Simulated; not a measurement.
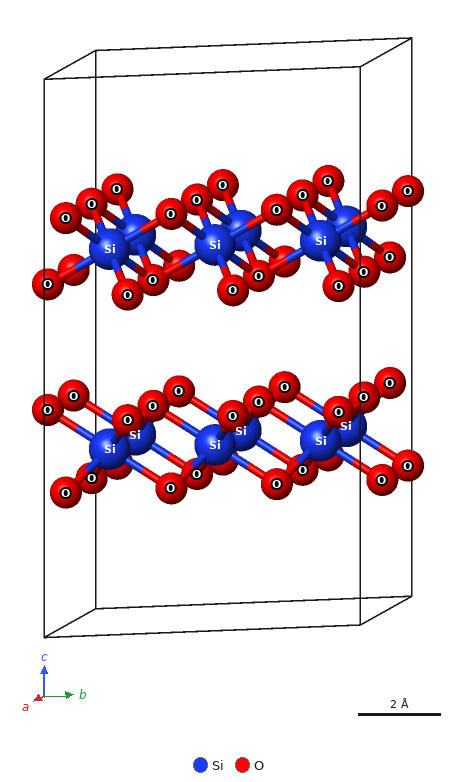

Figure 1. The structure as given in the input (ball-and-stick view of the 2 × 3 repeat of the cell, with the vacuum cut short, seen slightly off an axis; bonded neighbours outside the cell are drawn too). Near neighbours in the crystal (not all of them lie inside the picture): Si has 6 O at 1.80 Å; O has 3 Si at 1.80 Å.

**SiO$_{2}$: band-structure calculation**

SiO$_{2}$ (6 atoms in the cell), computed with DFT PBE+D3(BJ), scalar-relativistic, plane waves, PAW, no spin polarisation.

The structure was made by a generator, so it may or may not be a known phase. Figures and captions count atoms from 1; the log counts them from 0 in places.

### The input
```yaml
crystal:
  lattice:
    - [2.6863228086, -0.0669273618, 0.0]
    - [-1.2853438345, 2.3598094692, 0.0]
    - [0.0, 0.0, 37.22315716]
  atoms:
    - { symbol: Si, position: [0.5000002801, 0.4999997199, 0.2158335671] }
    - { symbol: Si, position: [0.5000002801, 0.4999997199, 0.3483313669] }
    - { symbol: O, position: [0.1666485732, 0.8333514268, 0.2404588395] }
    - { symbol: O, position: [0.8333511467, 0.1666488533, 0.1911774376] }
    - { symbol: O, position: [0.8333511467, 0.1666488533, 0.3729874964] }
    - { symbol: O, position: [0.1666485732, 0.8333514268, 0.3237060944] }
  periodic: [true, true, false]
basis:
  ecutwfc: 420
kpoints:
  mp_grid: { grid: [12, 12, 1] }
  band_path:
    path:
      - [0.0, 0.0, 0.0]
      - [0.5, -3.504e-05, 0.0]
      - [0.33333333, 0.33329829, 0.0]
      - [0.0, 0.0, 0.0]
    npoints: 14
hamiltonian:
  xc: pbe
  dispersion: d3bj
scf:
  occupations: { method: gaussian, width: 0.02 }
  n_extra_bands: 15
output:
  forces: true
  stress: true
  eigenvalues: true
  populations: true
  dos: { projected: true, de: 0.02, nscf_kmesh: { grid: [18, 18, 1] } }
  bader: true
  write_density: true
  write_potential: true
  elf: true
  volumetric_format: npy
```

Run on 1 thread of Intel Xeon (Granite Rapids), 128 GiB of memory available, shared host.

Launched with:
```bash
dft run input.yaml --threads 1 --pin off --max-ram 2560MiB --backend cpu --events-out ev --progress --plain --runs-dir out
```

### The program's output
```
scf.n_extra_bands = 15 over 16 filled bands (N_el = 32.0): the run solves 31 bands
Engine: dft, x86_64-unknown-linux-gnu
Pseudopotentials: kind: paw
Pseudopotential: Si, paw, valence charge 4, recommended cutoff 420 eV (normal), Si.paw
Pseudopotential: O, paw, valence charge 6, recommended cutoff 420 eV (normal), O.paw
Functional definition: PBE
  parameter kappa = 0.804
  parameter beta = 0.06672455060314922
  exchange = pbe_x(kappa = kappa, mu = beta*pi^2/3)
  correlation = pbe_c(beta = beta)
Crystal: 6 atoms, lattice volume = 232.763 Å³
Basis set: ecut = 420 eV, 4631 PW (Γ), exchange–correlation on 36×36×500 points (8 copies of the dense FFT grid, shifted against one another)
Bands: 31, of which v1, the nominal top of the filled ones, is band 16 counted from 1 (15 counted from 0)
Symmetry: 4 space group operations
Space group: Amm2 (ITA 38), of the structure as read, at distance tolerance 6.2e-5 Å
k-points: 43 of 144 (time reversal used)
Non-local potential: Si, projectors of the file, l = 0: 2, l = 1: 2, l = 2: 2
Non-local potential: O, projectors of the file, l = 0: 2, l = 1: 2, l = 2: 1
PAW form: soft (Blöchl's): semilocal exchange-correlation on the pseudo side does not see the compensation charge
PAW one-centre angular grid: Si, 110 points (default); XC on 64 Gauss nodes
PAW one-centre angular grid: O, 110 points (default); XC on 64 Gauss nodes
Initial density: superposition of atomic densities (neutral atoms: chi_scale 0, normalization atom), corrected by the library's trained network
Initial wavefunctions: pseudopotential atomic-orbital guess
Functional: x = pbe(κ = 0.804, μ = 0.2195149727645171), c = pbe(β = 0.06672455060314922)
SCF iter   1: F=—  HF=-3547.172310 eV  |F-HF|=—  |Δ(HF+E_count)|=         —  Δρ=1.55e-3  dr2=1.11e-2  ethr=1.77e-3  ⟨swp⟩=14.6  Hψ=13365  notcnv=0  defer=90
preconditioner: auto → Resta (q_TF=auto, 1.960 Å⁻¹)  ε∞=1.5  [insulator: Δε(μ)=6.464 eV  Ē_g=19.389 eV  σ=0.020 eV  W_gap=1.00  n_scr=22 (ndim 8)  ℏωp=13.8 eV  f_vac=0.739  D(μ)=0.00/eV (n_scr^D=0)  ε∞_Penn≈1.5  vacuum switching on, ρ_ref=2.7e-2 e/Å³]
SCF iter   2: F=—  HF=-3547.172209 eV  |F-HF|=—  |Δ(HF+E_count)|=   1.01e-4  Δρ=1.07e-3  dr2=2.26e-3  ethr=3.47e-5  ⟨swp⟩=4.6  Hψ=3798  notcnv=0  defer=400
SCF iter   3: F=—  HF=-3547.172225 eV  |F-HF|=—  |Δ(HF+E_count)|=   1.62e-5  Δρ=4.93e-4  dr2=5.18e-4  ethr=7.07e-6  ⟨swp⟩=3.9  Hψ=2545  notcnv=0  defer=400
SCF iter   4: F=—  HF=-3547.172366 eV  |F-HF|=—  |Δ(HF+E_count)|=   1.41e-4  Δρ=2.01e-4  dr2=8.04e-5  ethr=1.62e-6  ⟨swp⟩=3.6  Hψ=1790  notcnv=0  defer=400
SCF iter   5: F=—  HF=-3547.172524 eV  |F-HF|=—  |Δ(HF+E_count)|=   1.59e-4  Δρ=4.49e-5  dr2=3.48e-6  ethr=2.51e-7  ⟨swp⟩=4.1  Hψ=2676  notcnv=0  defer=400
SCF iter   6: F=—  HF=-3547.172533 eV  |F-HF|=—  |Δ(HF+E_count)|=   9.07e-6  Δρ=9.44e-6  dr2=1.01e-7  ethr=3.13e-10  ⟨swp⟩=30.3  Hψ=20271  notcnv=0
SCF iter   7: F=-3547.172534 eV  HF=-3547.172534 eV  |F-HF|=1.44e-8  |Δ(HF+E_count)|=   2.36e-7  Δρ=2.90e-6  dr2=1.82e-8  ethr=3.13e-10  ⟨swp⟩=21.5  Hψ=13177  notcnv=0
SCF 1 converged in 7 iterations: F = -3547.172534 eV  dr2 = 1.82e-8
  greatest PAW one-centre occupation: 0.866 electrons in one spin orbital (limit 2), on the O atom at site 5 (counted from 0), in its partial waves of l = 0
NSCF: frozen V_eff on 43 k-points
NSCF: frozen V_eff on 91 k-points
WARN: The output density's exchange-correlation potential varies sharply where the density is thin. Do not read a vacuum level from v_tot or v_xc, or from such a field of the output density. On a cell that repeats whose density bears no net charge and no dipole along the vacuum's axis use v_es (v_loc + v_h of the components); under efield.dipole_correction with no amplitude use v_es + v_field, which holds any external_charges[].barrier, or the levels of the report's work_function block, which leave it out; under a non-zero efield.amplitude the vacuum is tilted and has no level; on a cell that repeats and bears such a dipole with no correction it is tilted too, and efield.dipole_correction with no amplitude gives each side of its ramp a level where efield: is served; in a cell that repeats whose density bears a net charge (total_charge, or a fill off its count) it is curved and has none; of a slab under crystal.periodic whose density bears no net charge use v_es, which has a level on each side, short of where the two are joined; of another it falls or rises all the way out and has none; of a slab beside external_charges read slab_vacuum_level instead, which it has where they leave it neutral. The grid or the basis barely resolves most such structure, and the values can differ between equally converged runs; as a rule a tighter scf.convergence.dr2_threshold does not remove it. Where the density itself ripples (under the LDA too) a higher basis.ecutwfc lessens it. The files hold the spikes' plane waves up to the density's cutoff. Files: v_tot_of_output_density and the like, and their columns of v_z.tsv (output.write_potential); v_xc_of_output_density and the like, and their columns of v_comp_z.tsv (output.write_potential_components). Measured: with its Gaussian average of σ = 0.25 Å subtracted twice, the exchange-correlation potential is over 0.1 eV at 33 of the grid points where the equally averaged density (valence and model cores) is under 1e-3 e/Å³, and 0.166 eV at the most among them, at an averaged density of 1.1e-6 e/Å³. The input density's (outcome.potential() and, of a run that writes arrays, v_tot and v_xc) is over 0.1 eV, so measured, at 29 points of its own thin density, 0.197 eV at the most. See output.write_potential in the manual, Limitations
SCF converged after 7 iterations
Free energy (F): -3547.172534 eV
Harris-Foulkes:  -3547.172534 eV  (|F-HF|=1.44e-8)
Internal energy: -3547.172534 eV  (E = F + TS)
E sigma→0 (E₀):  -3547.172534 eV
Fermi energy:    -5.619560 eV
--- Per-component energies (eV) ---
  E_band       = -509.632240
  E_kinetic    = 809.352761
  E_local      = -94863.678994  (includes V_loc(G=0)·N_el)
  E_nonlocal   = 235.891038
  E_hartree    = 46969.141111
  E_xc         = -411.827416
  E_vxc        = -479.172096  (∫ρ·V_xc dr)
  E_paw        = -1659.744432  (= ΣΔE_a)
  E_vpaw       = -150.310401  (= ΣTr[D̂ρ^β])
  E_aug_tail   = 0.010119  (compensation charges beyond the density's cutoff)
  E_ewald      = 45374.583638
  E_disp       = -0.900359  (pairwise vdW)
  E_smearing   = -0.000000  (= −TS)
  E_closure    = 0.000000  (closes the sum)
  Σ components = -3547.172534   (vs F -3547.172534, Δ=0.00e0)
--- Forces (eV/Å), atoms counted from 1 ---
  atom   1  Si    -0.00003051     0.00001864     0.00029237
  atom   2  Si    -0.00003051     0.00001864    -0.00029237
  atom   3  O      0.00101708    -0.00062145     0.00035210
  atom   4  O     -0.00098622     0.00060259     0.00012888
  atom   5  O     -0.00098622     0.00060259    -0.00012888
  atom   6  O      0.00101708    -0.00062145    -0.00035210
  max |Σ_I F_I| component: 6.98e-7 eV/Å
--- 2D stress c σ (N/m, compression-positive) ---
        0.002329       0.008937       0.000000
        0.008937       0.011495       0.000000
        0.000000       0.000000       0.000000
  P = ½ c Tr σ = 0.0069 N/m
--- Band table (eV; the first three rows and the last of 43) ---
  k-point 0: bands = ["-30.0432", "-30.0275", "-26.3060", "-26.2642", "-13.6861", "-13.3662", "-10.9099", "-10.9094", "-10.9010", "-10.9005", "-9.8443", "-9.8437", "-9.8340", "-9.8334", "-9.7950", "-9.3318", "-2.3855", "-1.9884 (-1.9884°)", "-0.5167 (-0.5169°)", "-0.4071 (-0.4074°)", "-0.1315 (-0.1478°)", "-0.1192 (-0.1373°)", "0.6262", "0.6369", "1.9872", "2.0055", "3.2974", "3.9215", "3.9568", "4.2585", "4.5872"]
  k-point 1: bands = ["-29.9215", "-29.9058", "-26.2560", "-26.2152", "-13.6283", "-13.3245", "-11.6293", "-11.5741", "-11.0891", "-11.0804", "-10.2522", "-10.2090", "-9.8280", "-9.8170", "-9.4997", "-9.1072", "-1.9399", "-1.5727 (-1.5727°)", "-0.2209 (-0.2220°)", "-0.0894 (-0.0922°)", "0.1166 (0.0973°?)", "0.1319 (0.1130°?)", "0.8153", "0.8237", "2.1618", "2.1753", "3.0999", "3.9748", "3.9878", "4.4190", "4.4513"]
  k-point 2: bands = ["-29.5657", "-29.5502", "-26.1247", "-26.0871", "-13.5607", "-13.3488", "-12.9547", "-12.8612", "-11.4961", "-11.4869", "-11.1046", "-10.9958", "-9.8552", "-9.8427", "-9.2395", "-8.8972", "-0.9661 (-0.9661°)", "-0.6856 (-0.6856°)", "0.3331 (0.3316°)", "0.4510 (0.4474°)", "0.8132", "0.9255", "1.3739", "1.3899", "2.6194", "2.6593", "2.7846", "3.8069", "4.2206", "4.7124", "5.0225"]
  k-point 42: bands = ["-27.2181", "-27.2030", "-26.1571", "-26.1377", "-16.9881", "-16.9512", "-15.1345", "-15.0687", "-12.6761", "-12.6655", "-10.7491", "-10.5436", "-10.2793", "-10.2615", "-9.9140", "-9.6816", "-0.8926", "-0.7981", "1.3803", "1.7054", "3.3978", "4.0577", "5.5173 (5.5173°)", "5.8110 (5.8109°)", "5.8156 (5.8156°)", "6.4401 (6.4390°)", "6.4703 (6.4693°)", "6.6362 (6.6334°)", "6.6971 (6.6937°)", "7.0050", "7.0655"]
  ° read free of the cell's end (the report's vacuum.weakly_bound_levels)
  °? not known for the slab's own: over its row's bound_up_to_ev there, or no deeper under its free states than its continued_xc_part_ev in size
--- Löwdin populations: 6 sites ---
  site symbol       q [e]
     0     Si      2.3689
     1     Si      2.3689
     2      O      6.7003
     3      O      6.7015
     4      O      6.7015
     5      O      6.7003
  spilling = 0.014329 (of n_electrons = 32.000000)
--- Bader charges: 6 sites ---
  site symbol  charge [e]  shift [e]
     0     Si      3.2383     0.0117
     1     Si      3.2383     0.0117
     2      O     -1.6193     0.0059
     3      O     -1.6190     0.0059
     4      O     -1.6190     0.0059
     5      O     -1.6193     0.0059
  estimated error of the sums over rays = 5.9e-4 e
```

### File bader_charges.tsv
```
# site	symbol	x_ang	y_ang	z_ang	partial_charge_e	electrons	volume_ang3	relative_density_drop	shared_charge_e	partial_wave_shift_e
# quadrature_error_electrons = 5.9e-4
0	Si	0.7005	1.1464	8.0340	3.23829	10.76171	2.72	-	3.23829	0.01175
1	Si	0.7005	1.1464	12.9660	3.23828	10.76172	2.72	-	3.23828	0.01175
2	O	-0.6235	1.9554	8.9506	-1.61929	9.61929	14.04	-	-1.61929	0.00587
3	O	2.0244	0.3375	7.1162	-1.61899	9.61899	13.97	-	-1.61899	0.00587
4	O	2.0244	0.3375	13.8838	-1.61897	9.61897	13.96	-	-1.61897	0.00587
5	O	-0.6235	1.9554	12.0494	-1.61930	9.61930	14.04	-	-1.61930	0.00587
```

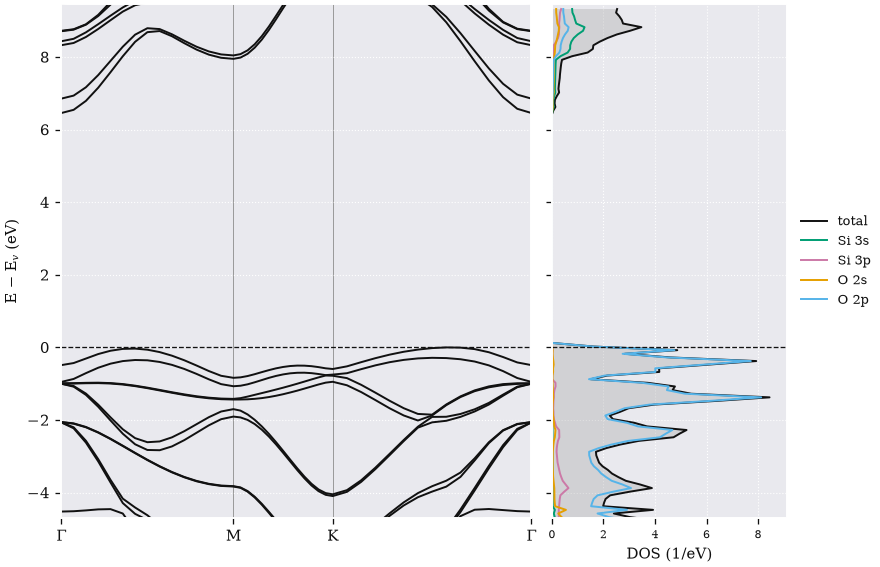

Figure 2. Band structure along Γ–M–K–Γ and density of states (projected on Löwdin-orthogonalised atomic shells), with energies from the valence-band top. There is a gap of 6.46 eV on this path, indirect, from between K and Γ to Γ.

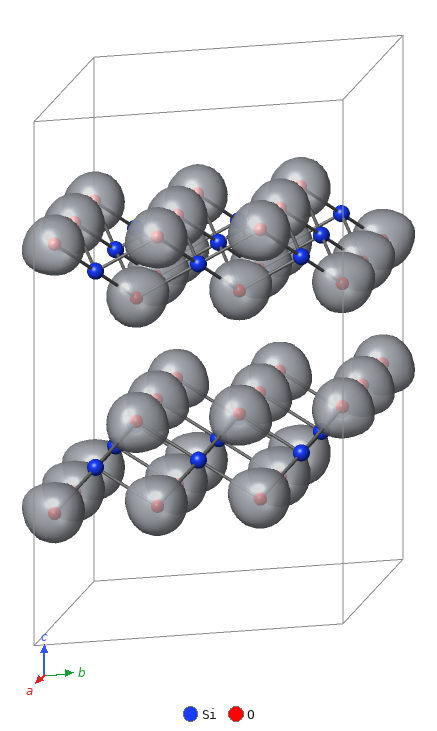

Figure 3. Isosurface of the valence pseudo-density at 1 e/Å³ (grey), seen slightly off an axis. Sticks mark near contacts. At this value the density breaks into separate islands; it holds about 60 % of the electrons treated as valence. It is pinched off along the Si–O (1.80 Å) contacts. On the grid the lowest density along these lines, outside the cores, is 0.63 e/Å³ (Si–O, 1.80 Å). In a PAW calculation such maps are meaningful between the atoms, not at the nuclei.

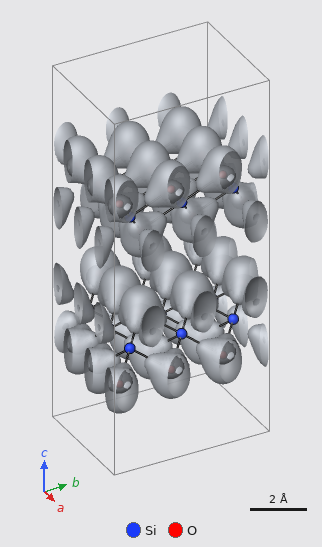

Figure 4. Isosurface of the ELF at 0.75 (grey), seen slightly off an axis. Only the valence region is drawn (cores and ρ < 0.01 e/Å³ removed). Sticks mark near contacts. Counts are for one cell; the picture repeats the cell along the surface.

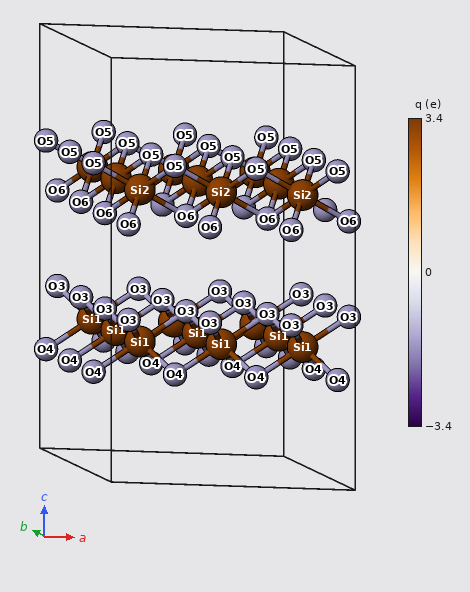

Figure 5. Bader charges, as the colour of each atom (ball-and-stick view of the 3 × 3 repeat of the cell, with the vacuum cut short, seen slightly off an axis; bonded neighbours outside the cell are drawn too; atoms are numbered from 1 in the order of the input). By element: Si +3.24 and O −1.62 e.

### Summary

| quantity | value |
| --- | --- |
| outcome | converged |
| electrons treated | 32 |
| free energy | −3547.1725 eV |
| Fermi energy | −5.620 eV |
| gap on the k-point mesh | 6.47 eV |
| gap on the band path | 6.46 eV |
| largest force (length of the vector) | 0.001 eV/Å |
| wall time | 99 s |
| peak memory | 0.78 GiB |

The program warns: the exchange-correlation potential is rough where the density is thin.
